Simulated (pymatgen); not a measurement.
# Powder pattern of SiP₂

SiP₂ is cubic, space group Pa3̄ (No. 205). What is shown is a simulation from the crystal structure: Cu Kα₁ radiation (1.5406 Å), from 5° to 65°, kinematic theory, B factors of 0.8 to 0.9 Å². Lines under 1 % of the strongest are left out.

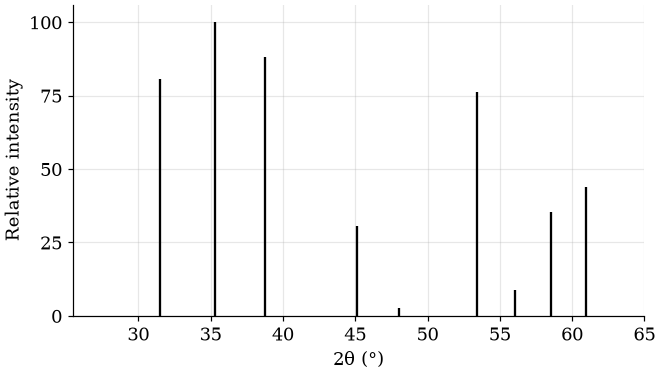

## Questions

1. The line at 38.80° is (211). How long is the edge of the cubic cell?
2. What d belongs to the highest line, at 2θ = 35.30°?
3. Where would the line at 38.80° stand with Cr Kα radiation (2.291 Å)?
4. How many lines reach a fifth of the strongest?

## Answers

1. a = d√6 = 2.319 × 2.449 = 5.68 Å.
2. d = λ / (2 sin θ) = 1.5406 / (2 × sin 17.650°) = 2.541 Å; the planes are (210).
3. The spacing stays at 2.319 Å, so sin θ = 2.291 / (2 × 2.319) = 0.4940 and 2θ = 59.2°.
4. Seven: at 31.5°, 35.3°, 38.8°, 45.1°, 53.4°, 58.5° and 61.0°.

Measured cost: 2.2 s on 1 thread of Arm Neoverse N1, shared host (pymatgen, X-ray powder pattern, SiP2).
